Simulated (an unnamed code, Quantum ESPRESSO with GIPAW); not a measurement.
**Shieldings and field gradients in CH2NO**

The task is to compute the NMR parameters of CH2NO site by site.

Program: Quantum ESPRESSO with GIPAW 8.0dev (patched build). Level of theory: DFT, PBEsol, plane-wave PAW (pslibrary 1.0.0 recipes), scalar-relativistic, GIPAW; a patched development version of the program. Results are calculated unless marked as measured.

**1. Set-up**

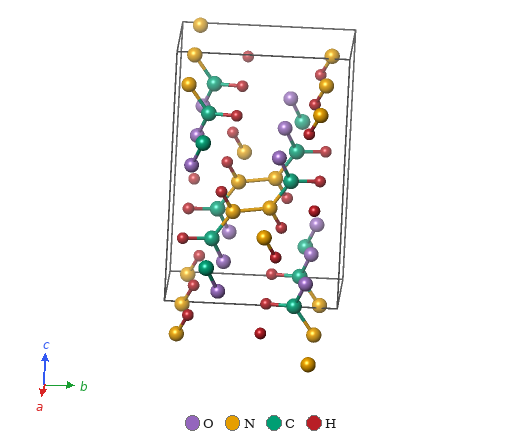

The starting structure, seen slightly off an axis (oxygen purple, nitrogen orange, carbon teal, hydrogen red). 3×1×1 cells are drawn. Bonds to atoms that aren't drawn are left out. Some periodic images of atoms are drawn too.

The cell is an entry of the Crystallography Open Database; it need not be the form that is stable at ambient conditions.

This structure had its atoms relaxed beforehand (DFT, PBEsol, plane-wave PAW (pslibrary 1.0.0 recipes), Quantum ESPRESSO with GIPAW), starting from the database entry, since shieldings follow bond lengths closely.

**2. The SCF step**

The shielding is a linear response of the occupied states, which this run provides. It is converged far beyond what an energy needs, since the response uses the wavefunctions themselves. No empty states are asked for: the response is solved without them. The mesh has a spacing of 0.38 Å⁻¹ at most. The PAW files were made with ld1.x from the pslibrary 1.0.0 recipes, with GIPAW reconstruction switched on.

The input, scf.in:

```
&control
  calculation = 'scf'
  prefix = 'x'
  outdir = './tmp/'
  pseudo_dir = './'
/
&system
  ibrav = 0
  nat = 20
  ntyp = 4
  ecutwfc = 55
  ecutrho = 340
  nbnd = 34
/
&electrons
  conv_thr = 1.0d-10
  mixing_beta = 0.7
  electron_maxstep = 100
/
ATOMIC_SPECIES
  O 15.999 O.pbesol-n-kjpaw_psl.1.0.0-gipaw.UPF
  N 14.007 N.pbesol-n-kjpaw_psl.1.0.0-gipaw.UPF
  C 12.011 C.pbesol-n-kjpaw_psl.1.0.0-gipaw.UPF
  H 1.008 H.pbesol-kjpaw_psl.1.0.0-gipaw.UPF
CELL_PARAMETERS angstrom
  3.49270000 0.00000000 0.00000000
  0.00000000 6.19460000 0.00000000
  -3.38098407 0.00000000 8.28898369
ATOMIC_POSITIONS crystal
  O 0.39791579 0.65588332 0.76050310
  O 0.60208421 0.15588332 0.73949690
  O 0.60208421 0.34411668 0.23949690
  O 0.39791579 0.84411668 0.26050310
  N 0.93708698 0.60453225 0.50277621
  N 0.06291302 0.10453225 0.99722379
  N 0.06291302 0.39546775 0.49722379
  N 0.93708698 0.89546775 0.00277621
  C 0.11510715 0.72301612 0.63578327
  C 0.88489285 0.22301612 0.86421673
  C 0.88489285 0.27698388 0.36421673
  C 0.11510715 0.77698388 0.13578327
  H 0.98582344 0.88803927 0.62474210
  H 0.01417656 0.38803927 0.87525790
  H 0.01417656 0.11196073 0.37525790
  H 0.98582344 0.61196073 0.12474210
  H 0.70583522 0.67116908 0.39798859
  H 0.29416478 0.17116908 0.10201141
  H 0.29416478 0.32883092 0.60201141
  H 0.70583522 0.82883092 0.89798859
K_POINTS automatic
  6 3 2 0 0 0
```

Run with:

```console
$ mpirun -np 4 pw.x -nk 4 -in scf.in > scf.out
```

The program printed:

```text
[...]
as large as its charge; the limit is 4.5
     Functions over the limit replaced by smooth ones with the moment of the charge, as mend_augmentation asks: 2
     This moves results (see INPUT_PW). Waves and levels in the save fit builds from 8.0dev_s219 on
     using ibrav=0 with symmetry is DISCOURAGED, use correct ibrav instead

     bravais-lattice index     =            0
     lattice parameter (alat)  =       6.6002  a.u.
     unit-cell volume          =    1210.2426 (a.u.)^3
     number of atoms/cell      =           20
     number of atomic types    =            4
     number of electrons       =        68.00
     number of Kohn-Sham states=           34
     kinetic-energy cutoff     =      55.0000  Ry
     charge density cutoff     =     340.0000  Ry
     scf convergence threshold =      1.0E-10
     mixing beta               =       0.7000
     number of iterations used =            8  plain     mixing
     Exchange-correlation= SLA-PW-PSX-PSC
                           (   1   4  10   8   0   0   0)
[...]
O                 6.00    15.99900     O ( 1.00)
     N                 5.00    14.00700     N ( 1.00)
     C                 4.00    12.01100     C ( 1.00)
     H                 1.00     1.00800     H ( 1.00)

      4 Sym. Ops., with inversion, found ( 2 have fractional translation)
[...]
number of k points=    16
[...]
Dense  grid:   128177 G-vectors     FFT dimensions: (  40,  72, 100)

     Smooth grid:    66677 G-vectors     FFT dimensions: (  32,  60,  80)

     Check: negative core charge=   -0.000008

     Initial potential from superposition of free atoms

     starting charge      67.9997, renormalised to      68.0000
     Starting wfcs are   56 randomized atomic wfcs

     Self-consistent Calculation

     iteration #  1     ecut=    55.00 Ry     beta= 0.70
     Davidson diagonalization with overlap
     ethr =  1.00E-02,  avg # of iterations =  2.0

     total energy              =    -356.77717873 Ry
     estimated scf accuracy    <       1.75739513 Ry

     iteration #  2     ecut=    55.00 Ry     beta= 0.70
     Davidson diagonalization with overlap
     ethr =  2.58E-03,  avg # of iterations =  6.6

     total energy              =    -357.29585305 Ry
     estimated scf accuracy    <       1.50780867 Ry

     iteration #  3     ecut=    55.00 Ry     beta= 0.70
     Davidson diagonalization with overlap
     ethr =  2.22E-03,  avg # of iterations =  2.0

     total energy              =    -357.21908490 Ry
     estimated scf accuracy    <       0.28346235 Ry

[...]
total energy              =    -357.61705768 Ry
[...]
iteration # 35     ecut=    55.00 Ry     beta= 0.70
     Davidson diagonalization with overlap
     ethr =  2.43E-13,  avg # of iterations =  4.1

     total energy              =    -357.61705768 Ry
     estimated scf accuracy    <          1.7E-10 Ry

     iteration # 36     ecut=    55.00 Ry     beta= 0.70
     Davidson diagonalization with overlap
     ethr =  2.43E-13,  avg # of iterations =  6.1

     End of self-consistent calculation
     [one-electron energies left out]

!    total energy              =    -357.61705768 Ry
     total all-electron energy =     -1349.439414 Ry
     estimated scf accuracy    <          2.8E-11 Ry

     The total energy is the sum of the following terms:
     one-electron contribution =    -162.51311828 Ry
     hartree contribution      =     109.65041870 Ry
     xc contribution           =     -75.82406471 Ry
     ewald contribution        =    -138.16708334 Ry
     one-center paw contrib.   =     -90.76321005 Ry

     convergence has been achieved in  36 iterations
[...]
JOB DONE.
```

It took 89 s on 4 MPI ranks of Arm Neoverse V2, shared host; peak memory 0.71 GiB.

It converged in 36 cycles to an estimated accuracy of 3e-11 Ry, on 16 irreducible k-points.

**3. Magnetic response**

A uniform field breaks periodicity, so gipaw.x applies it as a wave of small q and takes the limit. It solves for the first-order states, builds the induced current and gets the field at each nucleus by Biot–Savart; the PAW spheres add what the smooth waves miss near the nuclei. pawproj makes the reconstruction use the PAW data sets' own projectors.

The input, nmr.in:

```
&inputgipaw
  job = 'nmr'
  prefix = 'x'
  tmp_dir = './tmp/'
  restart_mode = 'from_scratch'
  verbosity = 'low'
  q_gipaw = 0.01
  spline_ps = .true.
  conv_threshold = 1.0d-11
  use_nmr_macroscopic_shape = .false.
  pawproj(1) = .true.
  pawproj(2) = .true.
  pawproj(3) = .true.
  pawproj(4) = .true.
/
```

Run with:

```console
$ mpirun -np 4 gipaw.x -in nmr.in > nmr.out
```

The program printed:

```text
[banner, memory and clock lines left out]
[a note of our patched build left out]

     Parallelizing q-star over 1 images

     IMPORTANT: XC functional enforced from input :
     Exchange-correlation= PBESOL
                           (   1   4  10   8   0   0   0)
     Any further DFT definition will be discarded
     Please, verify this is what you really want

     In N.pbesol-n-kjpaw_psl.1.0.0-gipaw.UPF the largest augmentation function (projectors 1 and 4, L = 1) is 9.4 times
     as large as its charge; the limit is 4.5
     Functions over the limit replaced by smooth ones with the moment of the charge, as in the saved run: 2

     Check: negative core charge=   -0.000008
[...]
projs nearly linearly dependent: l=0  n1,n2= 1, 2  s=  0.99970544
[...]
alpha_pv=     43.4437 eV

     spline_ps is .false., expect some extrapolation errors

     q-space interpolation up to    66.00 Rydberg

     GIPAW job: nmr
     NMR macroscopic correction: no
[...]
Computing the magnetic susceptibility     isolve=0    ethr=  0.1000E-10
     Starting from scratch
     k-point #    1 of    16      pool #  1    cpu time:       0.8
[...]
End of magnetic susceptibility calculation

     f-sum rule (1st term):
           -64.9793          0.0000         -0.0369
             0.0000        -64.9731          0.0000
            -0.0353          0.0000        -65.0209

     f-sum rule (2nd term):
            -1.2127          0.0000          0.0368
             0.0000         -1.2191          0.0000
             0.0352          0.0000         -1.1713

     f-sum rule (should be   -66.1891):
           -66.1920          0.0000         -0.0001
             0.0000        -66.1922          0.0000
            -0.0001          0.0000        -66.1922

[... susceptibilities left out ...]
     Contributions to the NMR chemical shifts: -------------------------------

     Macroscopic shape contribution in ppm:                    0.00
             0.0000          0.0000          0.0000
             0.0000          0.0000          0.0000
             0.0000          0.0000          0.0000

     Core contribution in ppm:

     Atom  1  O   pos: ( -0.338262  1.163265  1.804849)  core sigma:         270.50
     Atom  2  O   pos: ( -0.113759  0.276472  1.754997)  core sigma:         270.50
     Atom  3  O   pos: (  0.370248  0.610320  0.568381)  core sigma:         270.50
     Atom  4  O   pos: (  0.145745  1.497113  0.618234)  core sigma:         270.50
     Atom  5  N   pos: (  0.450392  1.072189  1.193204)  core sigma:         235.22
     Atom  6  N   pos: ( -0.902414  0.185397  2.366642)  core sigma:         235.22
     Atom  7  N   pos: ( -0.418407  0.701396  1.180027)  core sigma:         235.22
     Atom  8  N   pos: (  0.934400  1.588188  0.006589)  core sigma:         235.22
     Atom  9  C   pos: ( -0.500340  1.282330  1.508861)  core sigma:         199.99
     Atom 10  C   pos: (  0.048319  0.395538  2.050986)  core sigma:         199.99
     Atom 11  C   pos: (  0.532326  0.491254  0.864370)  core sigma:         199.99
     Atom 12  C   pos: ( -0.016333  1.378047  0.322245)  core sigma:         199.99
     Atom 13  H   pos: (  0.381064  1.575013  1.482657)  core sigma:           0.00
     Atom 14  H   pos: ( -0.833086  0.688221  2.077189)  core sigma:           0.00
     Atom 15  H   pos: ( -0.349079  0.198572  0.890574)  core sigma:           0.00
     Atom 16  H   pos: (  0.865071  1.085364  0.296042)  core sigma:           0.00
     Atom 17  H   pos: (  0.320577  1.190375  0.944519)  core sigma:           0.00
     Atom 18  H   pos: (  0.195416  0.303583  0.242097)  core sigma:           0.00
     Atom 19  H   pos: ( -0.288591  0.583210  1.428712)  core sigma:           0.00
     Atom 20  H   pos: ( -0.163431  1.470002  2.131134)  core sigma:           0.00

     Bare contribution in ppm:

     Atom  1  O   pos: ( -0.338262  1.163265  1.804849)  bare sigma:          -8.72
[...]
Atom  2  O   pos: ( -0.113759  0.276472  1.754997)  bare sigma:          -8.72
[...]
Atom  3  O   pos: (  0.370248  0.610320  0.568381)  bare sigma:          -8.72
[...]
Atom  4  O   pos: (  0.145745  1.497113  0.618234)  bare sigma:          -8.72
[...]
Atom  5  N   pos: (  0.450392  1.072189  1.193204)  bare sigma:         -18.76
[...]
Atom  6  N   pos: ( -0.902414  0.185397  2.366642)  bare sigma:         -18.76
[...]
Atom  7  N   pos: ( -0.418407  0.701396  1.180027)  bare sigma:         -18.76
[...]
Atom  8  N   pos: (  0.934400  1.588188  0.006589)  bare sigma:         -18.76
[...]
Atom  9  C   pos: ( -0.500340  1.282330  1.508861)  bare sigma:         -75.96
[...]
Atom 10  C   pos: (  0.048319  0.395538  2.050986)  bare sigma:         -75.96
[...]
Atom 11  C   pos: (  0.532326  0.491254  0.864370)  bare sigma:         -75.96
[...]
Atom 12  C   pos: ( -0.016333  1.378047  0.322245)  bare sigma:         -75.96
[...]
Atom 13  H   pos: (  0.381064  1.575013  1.482657)  bare sigma:          15.31
[...]
Atom 15  H   pos: ( -0.349079  0.198572  0.890574)  para_oo sigma:           0.00
[...]
Atom 16  H   pos: (  0.865071  1.085364  0.296042)  para_oo sigma:           0.00
[...]
Atom 17  H   pos: (  0.320577  1.190375  0.944519)  para_oo sigma:           0.00
[...]
Atom 18  H   pos: (  0.195416  0.303583  0.242097)  para_oo sigma:           0.00
[...]
Atom 19  H   pos: ( -0.288591  0.583210  1.428712)  para_oo sigma:           0.00
[...]
Atom 20  H   pos: ( -0.163431  1.470002  2.131134)  para_oo sigma:           0.00
[...]
Paramagnetic US L_R Q_R contribution in ppm:

     Atom  1  O   pos: ( -0.338262  1.163265  1.804849)  para_lq sigma:        -218.40
[...]
Atom  2  O   pos: ( -0.113759  0.276472  1.754997)  para_lq sigma:        -218.40
[...]
Atom  3  O   pos: (  0.370248  0.610320  0.568381)  para_lq sigma:        -218.40
[...]
Atom  4  O   pos: (  0.145745  1.497113  0.618234)  para_lq sigma:        -218.40
[...]
Atom  5  N   pos: (  0.450392  1.072189  1.193204)  para_lq sigma:         -54.08
[...]
Atom  6  N   pos: ( -0.902414  0.185397  2.366642)  para_lq sigma:         -54.08
[...]
Atom  7  N   pos: ( -0.418407  0.701396  1.180027)  para_lq sigma:         -54.08
[...]
Atom  8  N   pos: (  0.934400  1.588188  0.006589)  para_lq sigma:         -54.08
[...]
Atom  9  C   pos: ( -0.500340  1.282330  1.508861)  para_lq sigma:         -28.07
[...]
Atom 10  C   pos: (  0.048319  0.395538  2.050986)  para_lq sigma:         -28.07
[...]
Atom 11  C   pos: (  0.532326  0.491254  0.864370)  para_lq sigma:         -28.07
[...]
Atom 12  C   pos: ( -0.016333  1.378047  0.322245)  para_lq sigma:         -28.07
[...]
Atom 13  H   pos: (  0.381064  1.575013  1.482657)  para_lq sigma:           0.00
[...]
Atom 14  H   pos: ( -0.833086  0.688221  2.077189)  para_lq sigma:           0.00
[...]
Atom 15  H   pos: ( -0.349079  0.198572  0.890574)  para_lq sigma:           0.00
[...]
Atom 16  H   pos: (  0.865071  1.085364  0.296042)  para_lq sigma:           0.00
[...]
Atom 17  H   pos: (  0.320577  1.190375  0.944519)  para_lq sigma:           0.00
[...]
Atom 18  H   pos: (  0.195416  0.303583  0.242097)  para_lq sigma:           0.00
[...]
Atom 19  H   pos: ( -0.288591  0.583210  1.428712)  para_lq sigma:           0.00
[...]
Atom 20  H   pos: ( -0.163431  1.470002  2.131134)  para_lq sigma:           0.00
[...]
Total NMR chemical shifts in ppm: ---------------------------------------
     (adopting the Simpson convention for anisotropy and asymmetry)-----------

     Atom  1  O   pos: ( -0.338262  1.163265  1.804849)  Total sigma:         -18.20
           204.3574        143.9621       -169.2720
           118.2285        -81.0232        -59.4261
          -190.9686        -23.7229       -177.9337

     O       1    anisotropy:    511.06    eta:    0.3615
[...]
Atom  2  O   pos: ( -0.113759  0.276472  1.754997)  Total sigma:         -18.20
[... its tensor is left out ...]
     Atom  3  O   pos: (  0.370248  0.610320  0.568381)  Total sigma:         -18.20
[... its tensor is left out ...]
     Atom  4  O   pos: (  0.145745  1.497113  0.618234)  Total sigma:         -18.20
[... its tensor is left out ...]
     Atom  5  N   pos: (  0.450392  1.072189  1.193204)  Total sigma:          61.70
           101.9005         64.0673        -65.3698
            50.0518         51.8785         39.4105
           -75.2222         82.1993         31.3163

     N       5    anisotropy:   -194.90    eta:    0.3610
[...]
Atom  6  N   pos: ( -0.902414  0.185397  2.366642)  Total sigma:          61.70
[... its tensor is left out ...]
     Atom  7  N   pos: ( -0.418407  0.701396  1.180027)  Total sigma:          61.70
[... its tensor is left out ...]
     Atom  8  N   pos: (  0.934400  1.588188  0.006589)  Total sigma:          61.70
[... its tensor is left out ...]
     Atom  9  C   pos: ( -0.500340  1.282330  1.508861)  Total sigma:           9.14
            67.1514         31.7787        -20.4555
            42.4632        -52.9650        -25.2173
           -12.1561        -44.1625         13.2419

     C       9    anisotropy:   -124.15    eta:    0.8810
[...]
Atom 10  C   pos: (  0.048319  0.395538  2.050986)  Total sigma:           9.14
[... its tensor is left out ...]
     Atom 11  C   pos: (  0.532326  0.491254  0.864370)  Total sigma:           9.14
[... its tensor is left out ...]
     Atom 12  C   pos: ( -0.016333  1.378047  0.322245)  Total sigma:           9.14
[... its tensor is left out ...]
     Atom 13  H   pos: (  0.381064  1.575013  1.482657)  Total sigma:          16.39
            13.8180         -2.3322          1.2598
            -1.0373         18.1340          1.6625
             2.7920         -1.9718         17.2251

     H      13    anisotropy:     -5.86    eta:    0.4305
[...]
Atom 14  H   pos: ( -0.833086  0.688221  2.077189)  Total sigma:          16.39
[... its tensor is left out ...]
     Atom 15  H   pos: ( -0.349079  0.198572  0.890574)  Total sigma:          16.39
[... its tensor is left out ...]
     Atom 16  H   pos: (  0.865071  1.085364  0.296042)  Total sigma:          16.39
[... its tensor is left out ...]
     Atom 17  H   pos: (  0.320577  1.190375  0.944519)  Total sigma:           9.32
             3.4178         -2.3299          8.0521
            -4.1073          9.4215         -6.7531
             5.6500         -2.2322         15.1116

     H      17    anisotropy:     17.31    eta:    0.5942
[...]
Atom 18  H   pos: (  0.195416  0.303583  0.242097)  Total sigma:           9.32
[... its tensor is left out ...]
     Atom 19  H   pos: ( -0.288591  0.583210  1.428712)  Total sigma:           9.32
[... its tensor is left out ...]
     Atom 20  H   pos: ( -0.163431  1.470002  2.131134)  Total sigma:           9.32
[... its tensor is left out ...]
```

The job ended after 10 min (4 MPI ranks; peak memory 0.47 GiB; 41 min of CPU time).

The f-sum rule is met to 0.0031 of 66.2 (0.005 %). Converged shieldings require that this miss be small, but a small miss does not prove them. This build smooths some augmentation functions of the files as it reads them, which, it says, moves results; by how much was not measured here.

From the symmetric part of each tensor, with principal values σ11 ≤ σ22 ≤ σ33: σ_iso is their mean, the span is σ33 − σ11 and the skew 3(σ_iso − σ22)/span. (gipaw.x prints an anisotropy in another convention.)

```tsv
site	atom no.	atoms in cell	σ_iso (ppm)	span (ppm)	skew
O	1	4	-18.2	572.6	0.57
N	5	4	61.7	218.4	-0.57
C	9	4	9.1	160.6	-0.09
H(1)	13	4	16.39	6.70	-0.50
H(2)	17	4	9.32	20.74	0.34
```

The macroscopic shape term is switched off. For a spherical sample the valence susceptibility of this run would add about 6 ppm to every site, a rough estimate, since the susceptibility converges slowly and lacks part of the PAW terms. Differences within the crystal don't depend on it, but shieldings of different compounds can't be compared to better than a few ppm without it.

In this run the largest span is that of O (site symmetry 1), with principal values -250.1, -127.0 and 322.5 ppm.

How the isotropic values are made up (ppm). The core part is that of the free atom's core; bare is the current of the smooth valence states; the last two are what the PAW spheres add to the diamagnetic and the paramagnetic current:

```tsv
site	core	bare	reconstruction, dia	reconstruction, para
O	270.5	-8.7	17.6	-297.5
N	235.2	-18.8	7.2	-162.0
C	200.0	-76.0	4.6	-119.4
H(1)	0.0	15.3	1.1	0.0
H(2)	0.0	8.4	0.9	0.0
```

[end of part 1 of 2]

[Banner, clock, file and message-heading lines were taken out of the pw.x and gipaw.x logs.]

[Logs are printed without paths, hosts, clocks, repeated set-up lines and the standing remarks that a program may print on its own settings, such as how far it seeks lower states.]

[Hosts, paths, dates, database ids (printed as entryN), source tags and the programs' standing remarks are cut or masked in the printed files.]

[Where no reference line passes its bar on scatter, no shift is given, so a measured shift of this compound may stand uncompared.]
